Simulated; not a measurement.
**SiH₂ (singlet): correlated methods under varied settings at distance Si1–H2 = 2.123 Å**

What do other methods, bases and active spaces give for SiH₂ (singlet) at this geometry, and how long do they take?

Program: an electronic-structure code, Gaussian basis. Level of theory: the settings change from run to run. These are calculated values, not measurements.

## (1) The geometry

The geometry derives from a PBE0/def2-TZVP stationary point (not a proven minimum). One bond is set to the value named and the two fragments are kept rigid.

3 atoms, charge 0, spin multiplicity 1.

Atoms are counted from 1 here; the program's logs count them from 0.

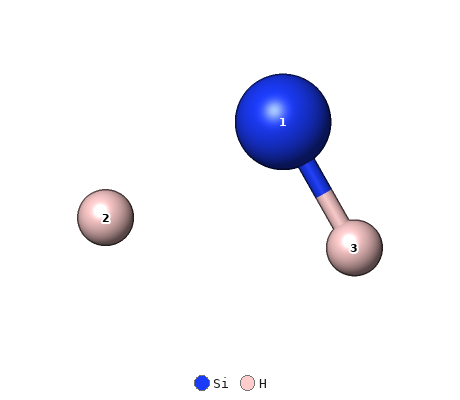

The geometry (silicon blue, hydrogen pink); atoms are numbered from 1 in the order of the file.

## (2) CCSDT(Q)/B on RHF/def2-SVP

File in.yaml:

```yaml
crystal:
  periodic: [false, false, false]
  atoms:
    - {symbol: Si, position_ang: [0.000000, -0.085474, 0.014294]}
    - {symbol: H, position_ang: [0.000000, 1.399830, -1.502611]}
    - {symbol: H, position_ang: [0.000000, 0.981830, 1.104306]}
basis:
  gaussian: {orbitals: def2-SVP}
magnetization: {spin_polarized: false}
correlation: {method: ccsdt_q_b, electrons: valence, diis_vectors: 1}
```

On the command line:

```console
dft run in.yaml --threads 1 --pin off --events-out ev --progress --plain --max-ram 2393MiB
```

Log, cut to the lines that bear on the results:

```text
Functional definition: HF
  name "HF"
  cite "Fock, Z. Phys. 61, 126 (1930) doi:10.1007/BF01340294"
  parent pbe
[...]
429 factors; integrals over basis functions are off by at most 2.2e-7 eV
[...]
mean field -7887.81581249 eV, -289.8718845553 hartree, gradient 1.8e-6 eV, S^2 0.000000; 0 other end points of the search recorded, 0 dependent functions left out; unrestricted orbitals would lower it
[...]
5 core orbitals not correlated: weight in the atoms' cores, before any rotation towards them, 1.000 or more for the frozen orbitals, at most 0.000 for the correlated occupied ones
reference -7887.81581249 eV, -289.8718845553 hartree; 3, 3 occupied and 20, 20 virtual orbitals, 429 factors
second order -2.41129616 eV of doubles, -0.00000000 eV of singles
cycle   1  -2.95489804 eV  change   -5.4e-1 eV  update   8.0e-2
[...]
cycle  19  -3.39521005 eV  change    3.1e-7 eV  update   4.5e-7
perturbative correction -0.00242247 eV, -0.0000890240 hartree
Total energy: -7891.21344500 eV, -289.9967452472 hartree
```

It took 0.75 s on 1 thread of Arm Neoverse V1, shared host.

From the report: correlation -3.3976 eV; T1 0.022; largest double amplitude 0.16.

## (3) CCSDT(Q) on RHF/cc-pVDZ

in.yaml, as its differences from that of step 2:

```diff
@@ -7,4 +7,5 @@
 basis:
-  gaussian: {orbitals: def2-SVP}
+  gaussian: {orbitals: cc-pVDZ}
 magnetization: {spin_polarized: false}
-correlation: {method: ccsdt_q_b, electrons: valence, diis_vectors: 1}
+hamiltonian: {pseudopotentials: {relativity: scalar}}
+correlation: {method: ccsdt_q, electrons: outside_noble_gas}
```

Same command.

Log, cut to the lines that bear on the results:

```text
Functional definition: HF
  name "HF"
  cite "Fock, Z. Phys. 61, 126 (1930) doi:10.1007/BF01340294"
  parent pbe
[...]
508 factors; integrals over basis functions are off by at most 1.4e-7 eV
[...]
mean field -7905.17273259 eV, -290.5097396043 hartree, gradient 8.6e-7 eV, S^2 0.000000; 0 other end points of the search recorded, 0 dependent functions left out; unrestricted orbitals would lower it
5 core orbitals not correlated: weight in the atoms' cores, before any rotation towards them, 1.000 or more for the frozen orbitals, at most 0.000 for the correlated occupied ones
reference -7905.17273259 eV, -290.5097396043 hartree; 3, 3 occupied and 20, 20 virtual orbitals, 508 factors
second order -2.46352147 eV of doubles, -0.00000000 eV of singles
cycle   1  -3.02543433 eV  change   -5.6e-1 eV  update   8.1e-2
[...]
cycle  15  -3.46841527 eV  change   -4.6e-7 eV  update   2.2e-7
perturbative correction -0.00321435 eV, -0.0001181253 hartree
Total energy: -7908.64436221 eV, -290.6373196397 hartree
Relativity: scalar
```

Wall time 0.72 s (1 thread of Arm Neoverse V1, shared host).

From the report: correlation -3.4716 eV; T1 0.022; largest double amplitude 0.16.

## (4) CASCI(4,2)/cc-pVDZ

File in.yaml:

```yaml
crystal:
  periodic: [false, false, false]
  atoms:
    - {symbol: Si, position_ang: [0.000000, -0.085474, 0.014294]}
    - {symbol: H, position_ang: [0.000000, 1.399830, -1.502611]}
    - {symbol: H, position_ang: [0.000000, 0.981830, 1.104306]}
basis:
  gaussian: {orbitals: cc-pVDZ}
correlation: {active_space: {window: {electrons: 4, orbitals: 2}, fixed_orbitals: true}}
accuracy: high
output: {forces: true}
```

Same command.

Log, cut to the lines that bear on the results:

```text
Functional definition: HF
  name "HF"
  cite "Fock, Z. Phys. 61, 126 (1930) doi:10.1007/BF01340294"
  parent pbe
[...]
546 factors; integrals over basis functions are off by at most 2.9e-9 eV
[...]
mean field -7890.40213326 eV, -289.9669300908 hartree, gradient 1.1e-8 eV, S^2 0.000000; 0 other end points of the search recorded, 0 dependent functions left out
reference -7890.40213326 eV, -289.9669300908 hartree; 8, 8 occupied and 20, 20 virtual orbitals, 546 factors
state -7890.40213326 eV, -289.9669300908 hartree
[...]
Total energy: -7890.40213326 eV, -289.9669300908 hartree
Atom 0 at     0.000000    -0.085474     0.014294 Å, force     0.000000     2.282199    -2.184620 eV/Å
Atom 1 at     0.000000     1.399830    -1.502611 Å, force    -0.000000    -2.213202     2.273581 eV/Å
Atom 2 at     0.000000     0.981830     1.104306 Å, force     0.000000    -0.068997    -0.088961 eV/Å
Dipole moment:    -0.000000    -0.200256     0.291809 e Å
```

It took 0.36 s on 1 thread of Arm Neoverse V1, shared host.

From the report: 1 determinant; active occupations 2.00, 2.00. With so small a space the active step adds no correlation: the energy is the mean field's.

## (5) CASSCF(6,3)/6-31++G**

in.yaml, as its differences from that of step 4:

```diff
@@ -7,5 +7,4 @@
 basis:
-  gaussian: {orbitals: cc-pVDZ}
-correlation: {active_space: {window: {electrons: 4, orbitals: 2}, fixed_orbitals: true}}
-accuracy: high
+  gaussian: {orbitals: "6-31++G**"}
+correlation: {active_space: {window: {electrons: 6, orbitals: 3}}}
 output: {forces: true}
```

Launched as before.

Log, cut to the lines that bear on the results:

```text
Functional definition: HF
  name "HF"
  cite "Fock, Z. Phys. 61, 126 (1930) doi:10.1007/BF01340294"
  parent pbe
[...]
303 factors; integrals over basis functions are off by at most 7.3e-4 eV
[...]
mean field -7889.92432978 eV, -289.9493711368 hartree, gradient 3.1e-6 eV, S^2 0.000000; 0 other end points of the search recorded, 0 dependent functions left out
reference -7889.92432978 eV, -289.9493711368 hartree; 8, 8 occupied and 27, 27 virtual orbitals, 303 factors
state -7889.92432978 eV, -289.9493711368 hartree
[...]
Total energy: -7889.92432978 eV, -289.9493711368 hartree
Atom 0 at     0.000000    -0.085474     0.014294 Å, force    -0.000000     2.443289    -2.017085 eV/Å
Atom 1 at     0.000000     1.399830    -1.502611 Å, force     0.000000    -2.211894     2.273128 eV/Å
Atom 2 at     0.000000     0.981830     1.104306 Å, force     0.000000    -0.231395    -0.256043 eV/Å
Dipole moment:     0.000000    -0.226191     0.319751 e Å
```

Run time: 0.57 s. Hardware: 1 thread of Arm Neoverse V1, shared host.

From the report: 1 determinant; active occupations 2.00, 2.00, 2.00. With so small a space the active step adds no correlation: the energy is the mean field's.

## (6) NEVPT4(SD)(4,2)/cc-pVDZ

in.yaml, as its differences from that of step 5:

```diff
@@ -7,4 +7,4 @@
 basis:
-  gaussian: {orbitals: "6-31++G**"}
-correlation: {active_space: {window: {electrons: 6, orbitals: 3}}}
-output: {forces: true}
+  gaussian: {orbitals: cc-pVDZ}
+correlation: {method: fic_nevpt4_sd, electrons: valence, active_space: {window: {electrons: 4, orbitals: 2}}}
+scf: {lower_state_search: light}
```

Same command.

Log:

```text
Functional definition: HF
  name "HF"
  cite "Fock, Z. Phys. 61, 126 (1930) doi:10.1007/BF01340294"
  parent pbe
  exchange = exact_x
  correlation = 0
272 factors; integrals over basis functions are off by at most 1.5e-3 eV
mean field evaluation 1: about -7889.9620 eV, gradient 8.2e0 eV
mean field evaluation 2: about -7889.9630 eV, gradient 8.2e0 eV
mean field evaluation 4: about -7890.3979 eV, gradient 6.6e-1 eV
mean field evaluation 8: about -7890.4021 eV, gradient 3.2e-4 eV
mean field -7890.40211937 eV, -289.9669295803 hartree, gradient 7.9e-7 eV, S^2 0.000000; 0 other end points of the search recorded, 0 dependent functions left out; unrestricted orbitals would lower it
reference -7890.40211937 eV, -289.9669295803 hartree; 8, 8 occupied and 20, 20 virtual orbitals, 272 factors
state -7890.40211937 eV, -289.9669295803 hartree
state -7890.40211937 eV, -289.9669295803 hartree; corrected -7893.58083129 eV, -290.0837450886 hartree
WARN: 2 active orbitals are nearly empty or full. The corrections depend on them more than the energy does, and are more stable in an active space without them
Total energy: -7893.58083129 eV, -290.0837450886 hartree
```

It took 0.33 s on 1 thread of Arm Neoverse V1, shared host.

From the report: 1 determinant; active occupations 2.00, 2.00. The report marks this result as in doubt.

## (7) CCSDT on UHF/cc-pVDZ

in.yaml, as its differences from that of step 6:

```diff
@@ -8,3 +8,3 @@
   gaussian: {orbitals: cc-pVDZ}
-correlation: {method: fic_nevpt4_sd, electrons: valence, active_space: {window: {electrons: 4, orbitals: 2}}}
-scf: {lower_state_search: light}
+magnetization: {spin_polarized: true, initial_magnetization: 0}
+correlation: {method: ccsdt, electrons: outside_noble_gas}
```

Same command.

Log, cut to the lines that bear on the results:

```text
Functional definition: HF
  name "HF"
  cite "Fock, Z. Phys. 61, 126 (1930) doi:10.1007/BF01340294"
  parent pbe
[...]
508 factors; integrals over basis functions are off by at most 1.4e-7 eV
[...]
mean field -7890.44836075 eV, -289.9686289196 hartree, gradient 3.1e-6 eV, S^2 0.300993; 9 other end points of the search recorded, 0 dependent functions left out
determinant -7890.44836075 eV, -289.9686289196 hartree, with singles and doubles -7893.73307609 eV, -290.0893399819 hartree
determinant -7889.54976821 eV, -289.9356062528 hartree, with singles and doubles -7892.12762495 eV, -290.0303407407 hartree
determinant -7890.40213326 eV, -289.9669300906 hartree, with singles and doubles -7893.76067425 eV, -290.0903541955 hartree
determinant -7890.44836075 eV, -289.9686289196 hartree, with singles and doubles -7893.75367602 eV, -290.0900970152 hartree
determinant -7890.40213326 eV, -289.9669300906 hartree, with singles and doubles -7893.76043649 eV, -290.0903454578 hartree
5 core orbitals not correlated: weight in the atoms' cores, before any rotation towards them, 1.000 or more for the frozen orbitals, at most 0.000 for the correlated occupied ones
reference -7890.40213326 eV, -289.9669300906 hartree; 3, 3 occupied and 20, 20 virtual orbitals, 508 factors
second order -2.46202187 eV of doubles, -0.00000000 eV of singles
cycle   1  -3.02396216 eV  change   -5.6e-1 eV  update   8.1e-2
[...]
cycle  15  -3.46711344 eV  change   -6.9e-7 eV  update   2.3e-7
Total energy: -7893.86924670 eV, -290.0943441596 hartree
```

Run time: 2.1 s. Hardware: 1 thread of Arm Neoverse V1, shared host.

From the report: ⟨S²⟩ of the determinant 0.000 (pure singlet: 0.00); correlation -3.4671 eV; T1 0.022; largest double amplitude 0.16.

## (8) All runs side by side

Where basis and cores are those of an earlier FCI/cc-pVDZ run (-7893.8731 eV), and the state is the same kind, the miss against it is given. † marks a result that the program doubts.

| level | correlated | functions | energy (eV) | from FCI (meV) | time |
| --- | --- | --- | --- | --- | --- |
| CCSDT(Q)/B on RHF/def2-SVP | valence | 28 | -7891.2134 |  | 0.75 s |
| CCSDT(Q) on RHF/cc-pVDZ (relativity set) | outside noble gas | 28 | -7908.6444 |  | 0.72 s |
| CASCI(4,2)/cc-pVDZ |  | 28 | -7890.4021 | 3470.9 | 0.36 s |
| CASSCF(6,3)/6-31++G** |  | 35 | -7889.9243 |  | 0.57 s |
| NEVPT4(SD)(4,2)/cc-pVDZ † | valence | 28 | -7893.5808 |  | 0.33 s |
| CCSDT on UHF/cc-pVDZ | outside noble gas | 28 | -7893.8692 | 3.8 | 2.1 s |

## (9) What came out

```
quantity                              value
    runs                                  6
quickest  NEVPT4(SD)(4,2)/cc-pVDZ †, 0.33 s
 slowest        CCSDT on UHF/cc-pVDZ, 2.1 s
```

What this shows: Total energies in different bases, with other cores or another treatment of relativity can't be set against each other. CCSDT on UHF/cc-pVDZ took 6 times as long as NEVPT4(SD)(4,2)/cc-pVDZ †; the jobs differ in more than the method. Hartree-Fock, CASSCF and CASCI lack dynamic correlation by design, so their misses are mostly that.
